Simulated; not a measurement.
# GaSb: a line through an energy map

Aim: follow the energy of GaSb (I-4m2, No. 119; 2 atoms in the cell) along one coordinate, lattice constant c, with the other held at lattice constant a (and b) = 5.531 Å.

Program: an electronic-structure code. Level of theory: DFT PBE, scalar-relativistic, plane waves, PAW. These are calculated values, not measurements.

16 further runs of the same task are left out: 16 set aside as unsound or not needed.

## 1. Starting point

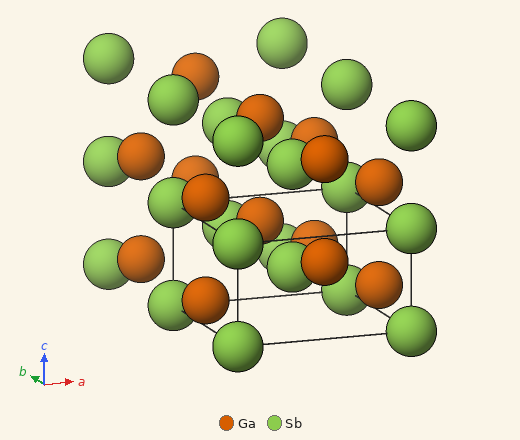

The starting structure, seen slightly off an axis (gallium orange, antimony green). 1×2×2 cells are drawn. Atoms on the faces are drawn again on the opposite ones. The cell drawn here is the conventional one.

Structure file:

```xyz
2
Lattice="-2.7657 2.7657 1.5811 2.7657 -2.7657 1.5811 2.7657 2.7657 -1.5811" Properties=species:S:1:pos:R:3 pbc="T T T"
Ga    2.7657    0.0000    0.7905
Sb    0.0000    0.0000    0.0000
```

It goes back to an entry of the Materials Project, which need not be the stable form.

It is the result of an earlier relaxation at this level (volume 24.19 Å³/atom; gap on the mesh: none (metal)).

## 2. What is varied

The energy is mapped over the lattice constants a and c of the conventional cell.

The axes are (1) lattice constant a (and b): 7 values from 5.144 to 5.919 Å; (2) lattice constant c: 7 values from 2.783 to 3.542 Å.

Nothing else is relaxed (symmetry fixes all fractional coordinates). Energies count from the relaxed crystal. Points are written as (first, second).

## 3. The run at (5.531 Å, 2.783 Å)

Input file input.yaml:

```yaml
crystal:
  lattice:
    - [-2.7657340133, 2.7657340133, 1.39135]
    - [2.7657340133, -2.7657340133, 1.39135]
    - [2.7657340133, 2.7657340133, -1.39135]
  atoms:
    - { symbol: Ga, position: [0.25, 0.75, 0.5] }
    - { symbol: Sb, position: [0.0, 0.0, 0.0] }
basis:
  ecutwfc: 420
kpoints:
  mp_grid: { grid: [16, 16, 16] }
hamiltonian:
  xc: pbe
scf:
  occupations: { method: gaussian, width: 0.15 }
output:
  forces: true
  stress: true
  eigenvalues: true
```

On the command line:

```bash
$ dft run input.yaml --threads 1 --pin off --max-ram 2048MiB --backend cpu --events-out ev --progress --plain --runs-dir out
```

The program printed, cut to the lines that bear on the results:

```text
Warning: RAYON_NUM_THREADS=1 ignored (pool sized by the plan → 1); use --threads N
[...]
Pseudopotentials: kind: paw
Pseudopotential: Ga, paw, valence charge 13, recommended cutoff 420 eV (normal), Ga.paw
Pseudopotential: Sb, paw, valence charge 15, recommended cutoff 420 eV (normal), Sb.paw
Functional definition: PBE
[...]
Crystal: 2 atoms, lattice volume = 42.571 Å³
Basis set: ecut = 420 eV, 837 PW (Γ), exchange–correlation on 60×60×60 points (8 copies of the dense FFT grid, shifted against one another)
Bands: 18, of which v1, the nominal top of the filled ones, is band 14 counted from 1 (13 counted from 0)
Symmetry: 8 space group operations
Space group: I-4m2 (ITA 119), of the structure as read, at distance tolerance 3.5e-5 Å
k-points: 349 of 4096 (time reversal used)
[...]
SCF iter   1: F=—  HF=-10267.178400 eV  |F-HF|=—  |Δ(HF+E_count)|=         —  Δρ=1.22e-3  dr2=3.85e-4  ethr=1.77e-3  ⟨swp⟩=5.1  Hψ=29620  notcnv=0
[...]
SCF iter   7: F=-10267.177613 eV  HF=-10267.177613 eV  |F-HF|=5.13e-9  |Δ(HF+E_count)|=   2.08e-8  Δρ=5.55e-6  dr2=6.61e-9  ethr=3.57e-10  ⟨swp⟩=4.2  Hψ=21043  notcnv=0
[...]
SCF converged after 7 iterations
Free energy (F): -10267.177613 eV
[...]
E sigma→0 (E₀):  -10267.174052 eV
Entropy (-TS):   -0.007123 eV (-3.562 meV/atom)
Fermi energy:    11.880029 eV
[...]
--- Forces (eV/Å), atoms counted from 1 ---
  atom   1  Ga     0.00000000    -0.00000000     0.00000000
  atom   2  Sb    -0.00000000     0.00000000     0.00000000
[...]
--- Stress (GPa, compression-positive) ---
        5.189319       0.000000      -0.000000
        0.000000       5.189319       0.000000
       -0.000000       0.000000      20.008975
  P = ⅓ Tr σ = 10.1292 GPa (101.292 kbar)
--- Band table (eV; the first three rows and the last of 349) ---
  k-point 0: bands = ["-17.5707", "-17.2327", "-17.2319", "-17.2116", "-17.2116", "-3.2494", "-3.0618", "-3.0611", "-2.9548", "-2.9548", "-1.1975", "7.8107", "9.0366", "9.0366", "14.5489", "18.4271", "18.4271", "20.1540"]
[...]
```

Wall time 7.4 s (1 thread of AMD EPYC 9R45 (Zen 5), shared host); peak memory 0.62 GiB.

On the map this point reads 138 meV/atom.

## 4. Point (5.531 Å, 2.909 Å)

input.yaml, as its differences from that of step 3:

```diff
@@ -2,5 +2,5 @@
   lattice:
-    - [-2.7657340133, 2.7657340133, 1.39135]
-    - [2.7657340133, -2.7657340133, 1.39135]
-    - [2.7657340133, 2.7657340133, -1.39135]
+    - [-2.7657340133, 2.7657340133, 1.4546]
+    - [2.7657340133, -2.7657340133, 1.4546]
+    - [2.7657340133, 2.7657340133, -1.4546]
   atoms:
```

On the command line:

```bash
$ dft run input.yaml --threads 1 --pin off --max-ram 2048MiB --backend cpu --events-out ev --progress --plain --runs-dir out
```

The program printed, cut to the lines that bear on the results:

```text
Warning: RAYON_NUM_THREADS=1 ignored (pool sized by the plan → 1); use --threads N
[...]
Pseudopotentials: kind: paw
Pseudopotential: Ga, paw, valence charge 13, recommended cutoff 420 eV (normal), Ga.paw
Pseudopotential: Sb, paw, valence charge 15, recommended cutoff 420 eV (normal), Sb.paw
Functional definition: PBE
[...]
Crystal: 2 atoms, lattice volume = 44.507 Å³
Basis set: ecut = 420 eV, 853 PW (Γ), exchange–correlation on 60×60×60 points (8 copies of the dense FFT grid, shifted against one another)
Bands: 18, of which v1, the nominal top of the filled ones, is band 14 counted from 1 (13 counted from 0)
Symmetry: 8 space group operations
Space group: I-4m2 (ITA 119), of the structure as read, at distance tolerance 3.5e-5 Å
k-points: 349 of 4096 (time reversal used)
[...]
SCF iter   1: F=—  HF=-10267.354284 eV  |F-HF|=—  |Δ(HF+E_count)|=         —  Δρ=1.25e-3  dr2=4.86e-4  ethr=1.77e-3  ⟨swp⟩=5.2  Hψ=29720  notcnv=0
[...]
SCF iter   7: F=-10267.353473 eV  HF=-10267.353473 eV  |F-HF|=8.47e-9  |Δ(HF+E_count)|=   2.56e-8  Δρ=6.76e-6  dr2=1.07e-8  ethr=3.57e-10  ⟨swp⟩=4.5  Hψ=22622  notcnv=0
[...]
SCF converged after 7 iterations
Free energy (F): -10267.353473 eV
[...]
E sigma→0 (E₀):  -10267.349292 eV
Entropy (-TS):   -0.008361 eV (-4.181 meV/atom)
Fermi energy:    11.179160 eV
[...]
--- Forces (eV/Å), atoms counted from 1 ---
  atom   1  Ga    -0.00000000     0.00000000     0.00000000
  atom   2  Sb    -0.00000000     0.00000000    -0.00000000
[...]
--- Stress (GPa, compression-positive) ---
        3.306890       0.000000       0.000000
        0.000000       3.306890       0.000000
        0.000000       0.000000       9.851455
  P = ⅓ Tr σ = 5.4884 GPa (54.884 kbar)
--- Band table (eV; the first three rows and the last of 349) ---
  k-point 0: bands = ["-18.0958", "-17.8653", "-17.8644", "-17.8595", "-17.8595", "-3.8780", "-3.7358", "-3.7337", "-3.6638", "-3.6638", "-1.4756", "7.4907", "8.6856", "8.6856", "14.1034", "17.9811", "17.9811", "18.2212"]
[...]
```

Wall time 7.3 s (1 thread of AMD EPYC 9R45 (Zen 5), shared host); peak memory 0.61 GiB.

On the map this point reads 50 meV/atom.

## 5. Point (5.531 Å, 3.289 Å)

input.yaml, as its differences from that of step 4:

```diff
@@ -2,5 +2,5 @@
   lattice:
-    - [-2.7657340133, 2.7657340133, 1.4546]
-    - [2.7657340133, -2.7657340133, 1.4546]
-    - [2.7657340133, 2.7657340133, -1.4546]
+    - [-2.7657340133, 2.7657340133, 1.64435]
+    - [2.7657340133, -2.7657340133, 1.64435]
+    - [2.7657340133, 2.7657340133, -1.64435]
   atoms:
```

On the command line:

```bash
$ dft run input.yaml --threads 1 --pin off --max-ram 2048MiB --backend cpu --events-out ev --progress --plain --runs-dir out
```

The program printed, cut to the lines that bear on the results:

```text
Warning: RAYON_NUM_THREADS=1 ignored (pool sized by the plan → 1); use --threads N
[...]
Pseudopotentials: kind: paw
Pseudopotential: Ga, paw, valence charge 13, recommended cutoff 420 eV (normal), Ga.paw
Pseudopotential: Sb, paw, valence charge 15, recommended cutoff 420 eV (normal), Sb.paw
Functional definition: PBE
[...]
Crystal: 2 atoms, lattice volume = 50.312 Å³
Basis set: ecut = 420 eV, 989 PW (Γ), exchange–correlation on 60×60×60 points (8 copies of the dense FFT grid, shifted against one another)
Bands: 18, of which v1, the nominal top of the filled ones, is band 14 counted from 1 (13 counted from 0)
Symmetry: 8 space group operations
Space group: I-4m2 (ITA 119), of the structure as read, at distance tolerance 3.7e-5 Å
k-points: 349 of 4096 (time reversal used)
[...]
SCF iter   1: F=—  HF=-10267.438285 eV  |F-HF|=—  |Δ(HF+E_count)|=         —  Δρ=1.55e-3  dr2=1.37e-3  ethr=1.77e-3  ⟨swp⟩=5.2  Hψ=30116  notcnv=0
[...]
SCF iter   7: F=-10267.437282 eV  HF=-10267.437282 eV  |F-HF|=6.61e-8  |Δ(HF+E_count)|=   5.40e-8  Δρ=1.47e-5  dr2=5.89e-8  ethr=3.57e-10  ⟨swp⟩=5.6  Hψ=27780  notcnv=0
[...]
SCF converged after 7 iterations
Free energy (F): -10267.437282 eV
[...]
E sigma→0 (E₀):  -10267.432774 eV
Entropy (-TS):   -0.009016 eV (-4.508 meV/atom)
Fermi energy:    9.348582 eV
[...]
--- Forces (eV/Å), atoms counted from 1 ---
  atom   1  Ga     0.00000000    -0.00000000    -0.00000000
  atom   2  Sb    -0.00000000     0.00000000     0.00000000
[...]
--- Stress (GPa, compression-positive) ---
       -1.148306       0.000000       0.000000
        0.000000      -1.148306       0.000000
        0.000000       0.000000      -2.578183
  P = ⅓ Tr σ = -1.6249 GPa (-16.249 kbar)
--- Band table (eV; the first three rows and the last of 349) ---
  k-point 0: bands = ["-19.6272", "-19.5570", "-19.5570", "-19.5385", "-19.5366", "-5.5520", "-5.4755", "-5.4696", "-5.4647", "-5.4647", "-2.2857", "6.5344", "7.6890", "7.6890", "12.9763", "13.7069", "16.2224", "16.3221"]
[...]
```

Wall time 9.1 s (1 thread of AMD EPYC 9R45 (Zen 5), shared host); peak memory 0.66 GiB.

That is 8 meV/atom from the zero.

## 6. The run at (5.531 Å, 3.415 Å)

input.yaml, as its differences from that of step 5:

```diff
@@ -2,5 +2,5 @@
   lattice:
-    - [-2.7657340133, 2.7657340133, 1.64435]
-    - [2.7657340133, -2.7657340133, 1.64435]
-    - [2.7657340133, 2.7657340133, -1.64435]
+    - [-2.7657340133, 2.7657340133, 1.70755]
+    - [2.7657340133, -2.7657340133, 1.70755]
+    - [2.7657340133, 2.7657340133, -1.70755]
   atoms:
```

On the command line:

```bash
$ dft run input.yaml --threads 1 --pin off --max-ram 2048MiB --backend cpu --events-out ev --progress --plain --runs-dir out
```

The program printed, cut to the lines that bear on the results:

```text
Warning: RAYON_NUM_THREADS=1 ignored (pool sized by the plan → 1); use --threads N
[...]
Pseudopotentials: kind: paw
Pseudopotential: Ga, paw, valence charge 13, recommended cutoff 420 eV (normal), Ga.paw
Pseudopotential: Sb, paw, valence charge 15, recommended cutoff 420 eV (normal), Sb.paw
Functional definition: PBE
[...]
Crystal: 2 atoms, lattice volume = 52.246 Å³
Basis set: ecut = 420 eV, 1021 PW (Γ), exchange–correlation on 60×60×60 points (8 copies of the dense FFT grid, shifted against one another)
Bands: 18, of which v1, the nominal top of the filled ones, is band 14 counted from 1 (13 counted from 0)
Symmetry: 8 space group operations
Space group: I-4m2 (ITA 119), of the structure as read, at distance tolerance 3.7e-5 Å
k-points: 349 of 4096 (time reversal used)
[...]
SCF iter   1: F=—  HF=-10267.396760 eV  |F-HF|=—  |Δ(HF+E_count)|=         —  Δρ=1.49e-3  dr2=1.50e-3  ethr=1.77e-3  ⟨swp⟩=5.2  Hψ=30250  notcnv=0
[...]
SCF iter   7: F=-10267.395628 eV  HF=-10267.395629 eV  |F-HF|=2.20e-8  |Δ(HF+E_count)|=   2.98e-8  Δρ=8.82e-6  dr2=2.56e-8  ethr=3.57e-10  ⟨swp⟩=5.1  Hψ=22997  notcnv=0
[...]
SCF converged after 7 iterations
Free energy (F): -10267.395628 eV
[...]
E sigma→0 (E₀):  -10267.390819 eV
Entropy (-TS):   -0.009619 eV (-4.809 meV/atom)
Fermi energy:    8.846637 eV
[...]
--- Forces (eV/Å), atoms counted from 1 ---
  atom   1  Ga    -0.00000000     0.00000000     0.00000000
  atom   2  Sb    -0.00000000     0.00000000     0.00000000
[...]
--- Stress (GPa, compression-positive) ---
       -2.136333       0.000000       0.000000
        0.000000      -2.136333       0.000000
        0.000000       0.000000      -4.180674
  P = ⅓ Tr σ = -2.8178 GPa (-28.178 kbar)
--- Band table (eV; the first three rows and the last of 349) ---
  k-point 0: bands = ["-20.1009", "-20.0528", "-20.0528", "-20.0301", "-20.0279", "-6.0399", "-5.9736", "-5.9736", "-5.9724", "-5.9653", "-2.5470", "6.2032", "7.3727", "7.3727", "12.5525", "12.6581", "15.0624", "15.6459"]
[...]
```

Wall time 9.1 s (1 thread of AMD EPYC 9R45 (Zen 5), shared host); peak memory 0.64 GiB.

That is 29 meV/atom from the zero.

## 7. Point (5.531 Å, 3.542 Å)

input.yaml, as its differences from that of step 6:

```diff
@@ -2,5 +2,5 @@
   lattice:
-    - [-2.7657340133, 2.7657340133, 1.70755]
-    - [2.7657340133, -2.7657340133, 1.70755]
-    - [2.7657340133, 2.7657340133, -1.70755]
+    - [-2.7657340133, 2.7657340133, 1.7708]
+    - [2.7657340133, -2.7657340133, 1.7708]
+    - [2.7657340133, 2.7657340133, -1.7708]
   atoms:
```

On the command line:

```bash
$ dft run input.yaml --threads 1 --pin off --max-ram 2048MiB --backend cpu --events-out ev --progress --plain --runs-dir out
```

The program printed, cut to the lines that bear on the results:

```text
Warning: RAYON_NUM_THREADS=1 ignored (pool sized by the plan → 1); use --threads N
[...]
Pseudopotentials: kind: paw
Pseudopotential: Ga, paw, valence charge 13, recommended cutoff 420 eV (normal), Ga.paw
Pseudopotential: Sb, paw, valence charge 15, recommended cutoff 420 eV (normal), Sb.paw
Functional definition: PBE
[...]
Crystal: 2 atoms, lattice volume = 54.181 Å³
Basis set: ecut = 420 eV, 1021 PW (Γ), exchange–correlation on 60×60×60 points (8 copies of the dense FFT grid, shifted against one another)
Bands: 18, of which v1, the nominal top of the filled ones, is band 14 counted from 1 (13 counted from 0)
Symmetry: 8 space group operations
Space group: I-4m2 (ITA 119), of the structure as read, at distance tolerance 3.8e-5 Å
k-points: 349 of 4096 (time reversal used)
[...]
SCF iter   1: F=—  HF=-10267.340785 eV  |F-HF|=—  |Δ(HF+E_count)|=         —  Δρ=1.44e-3  dr2=1.37e-3  ethr=1.77e-3  ⟨swp⟩=5.2  Hψ=30463  notcnv=0
[...]
SCF iter   7: F=-10267.339743 eV  HF=-10267.339743 eV  |F-HF|=4.57e-8  |Δ(HF+E_count)|=   6.45e-8  Δρ=1.17e-5  dr2=4.36e-8  ethr=3.57e-10  ⟨swp⟩=5.9  Hψ=26927  notcnv=0
[...]
SCF converged after 7 iterations
Free energy (F): -10267.339743 eV
[...]
E sigma→0 (E₀):  -10267.334168 eV
Entropy (-TS):   -0.011150 eV (-5.575 meV/atom)
Fermi energy:    8.360546 eV
[...]
--- Forces (eV/Å), atoms counted from 1 ---
  atom   1  Ga     0.00000000    -0.00000000    -0.00000000
  atom   2  Sb    -0.00000000     0.00000000     0.00000000
[...]
--- Stress (GPa, compression-positive) ---
       -3.052726       0.000000       0.000000
        0.000000      -3.052726       0.000000
        0.000000       0.000000      -4.937693
  P = ⅓ Tr σ = -3.6810 GPa (-36.810 kbar)
--- Band table (eV; the first three rows and the last of 349) ---
  k-point 0: bands = ["-20.5440", "-20.5104", "-20.5104", "-20.4852", "-20.4828", "-6.5024", "-6.4512", "-6.4512", "-6.4401", "-6.4322", "-2.8010", "5.8629", "7.0641", "7.0641", "11.5365", "12.3639", "14.0279", "14.9330"]
[...]
```

Wall time 9.3 s (1 thread of AMD EPYC 9R45 (Zen 5), shared host); peak memory 0.61 GiB.

That is 57 meV/atom from the zero.

## 8. A further run, with the input changed

input.yaml, as its differences from that of step 7:

```diff
@@ -16,5 +16,7 @@
   occupations: { method: gaussian, width: 0.15 }
+  mixing: { algorithm: anderson, beta: 0.005, ndim: 1 }
+  max_iter: 60
 output:
   forces: true
+  eigenvalues: true
   stress: true
-  eigenvalues: true
```

On the command line:

```bash
$ dft run input.yaml --threads 1 --pin off --max-ram 2048MiB --backend cpu --events-out ev --progress --plain --runs-dir out
```

The program printed, cut to the lines that bear on the results:

```text
Warning: RAYON_NUM_THREADS=1 ignored (pool sized by the plan → 1); use --threads N
[...]
Pseudopotentials: kind: paw
Pseudopotential: Ga, paw, valence charge 13, recommended cutoff 420 eV (normal), Ga.paw
Pseudopotential: Sb, paw, valence charge 15, recommended cutoff 420 eV (normal), Sb.paw
Functional definition: PBE
[...]
Crystal: 2 atoms, lattice volume = 54.181 Å³
Basis set: ecut = 420 eV, 1021 PW (Γ), exchange–correlation on 60×60×60 points (8 copies of the dense FFT grid, shifted against one another)
Bands: 18, of which v1, the nominal top of the filled ones, is band 14 counted from 1 (13 counted from 0)
Symmetry: 8 space group operations
Space group: I-4m2 (ITA 119), of the structure as read, at distance tolerance 3.8e-5 Å
k-points: 349 of 4096 (time reversal used)
[...]
SCF iter  36: F=-10267.339743 eV  HF=-10267.339743 eV  |F-HF|=3.51e-10  |Δ(HF+E_count)|=  3.64e-12  Δρ=1.25e-6  dr2=9.15e-10  ethr=3.26e-12  ⟨swp⟩=1.4  Hψ=25026  notcnv=0
[...]
SCF converged after 36 iterations
Free energy (F): -10267.339743 eV
[...]
E sigma→0 (E₀):  -10267.334168 eV
Entropy (-TS):   -0.011150 eV (-5.575 meV/atom)
Fermi energy:    8.360510 eV
[...]
--- Forces (eV/Å), atoms counted from 1 ---
  atom   1  Ga     0.00000000    -0.00000000     0.00000000
  atom   2  Sb    -0.00000000     0.00000000     0.00000000
[...]
--- Stress (GPa, compression-positive) ---
       -3.052633       0.000000       0.000000
        0.000000      -3.052633       0.000000
        0.000000       0.000000      -4.937784
  P = ⅓ Tr σ = -3.6810 GPa (-36.810 kbar)
--- Band table (eV; the first three rows and the last of 349) ---
  k-point 0: bands = ["-20.5444", "-20.5107", "-20.5107", "-20.4855", "-20.4831", "-6.5029", "-6.4516", "-6.4516", "-6.4406", "-6.4327", "-2.8010", "5.8628", "7.0640", "7.0640", "11.5364", "12.3639", "14.0279", "14.9329"]
[...]
```

It took 42 s on 1 thread of AMD EPYC 9R45 (Zen 5), shared host; peak memory 1 GiB.

## 9. Checking the result

The run converged and reported no error. Convergence says nothing about whether the input makes sense.

In the input, scf.mixing.algorithm is anderson; scf.mixing.beta is 0.005; scf.mixing.ndim is 1. The risk: mixing too weak. The residual crept for many cycles and then fell at once, which so weak a step can't do by itself: the program changed its mixing. Several mixing settings were changed at once, so this run can't tell how much each is to blame.

To undo it: delete scf.mixing.algorithm, scf.mixing.beta and scf.mixing.ndim (the default then holds).

```
    run     ending  energy change  pressure (GPa)  gap (eV)  force (eV/Å)  cycles   time
 step 7  converged              0            -3.7      0.00          0.00       7  9.3 s
altered  converged   0.0 meV/atom            -3.7      0.00          0.00      36   42 s
```

Same state: the changed mixing leaves the energy within 0.5 meV/atom. Cost: 36 SCF cycles against 7, 42 s against 9.3 s.

## 10. Results

```
lattice constant c (Å)  step  energy (meV/atom)  slope (meV/atom per Å)  pressure (GPa)
                 2.783     3                138                    −955            10.1
                 2.909     4                 50                    −470             5.5
                 3.036     –                 11                    −183             2.3
                 3.162     –                  0                       0             0.0
                 3.289     5                  8                     123            −1.6
                 3.415     6                 29                     200            −2.8
                 3.542     7                 57                     236            −3.7
```

Energies count from the relaxed crystal. Rows without a step come from runs not printed here or follow by symmetry. Slopes come from the forces (and the stress, where the cell changes), not from differences of energies.

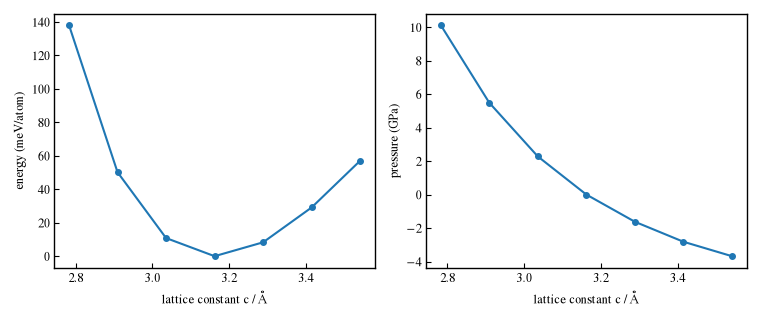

Energy and pressure along the line.

```
                                                                                          run                   outcome
step 8, run with mixing.algorithm anderson, mixing.beta 0.005, mixing.ndim 1 (against step 7)  converged, 36 SCF cycles
```

In words: Along the line the energy is lowest at 3.162 Å, 0 meV/atom from the zero. A fit to energies and slopes at the lowest point and its two neighbours puts the minimum at 3.1622 Å, with a curvature of about 1200 meV/atom per Å². The well is lopsided: two grid steps out, the energy rises by 50 meV/atom towards smaller values and 29 meV/atom towards larger ones. The highest point computed, at 2.783 Å, lies 138 meV/atom above the lowest. This is one cut through a surface in two coordinates; it holds the lowest point sampled, which need not be a minimum. The runs treat Sb without spin-orbit coupling.
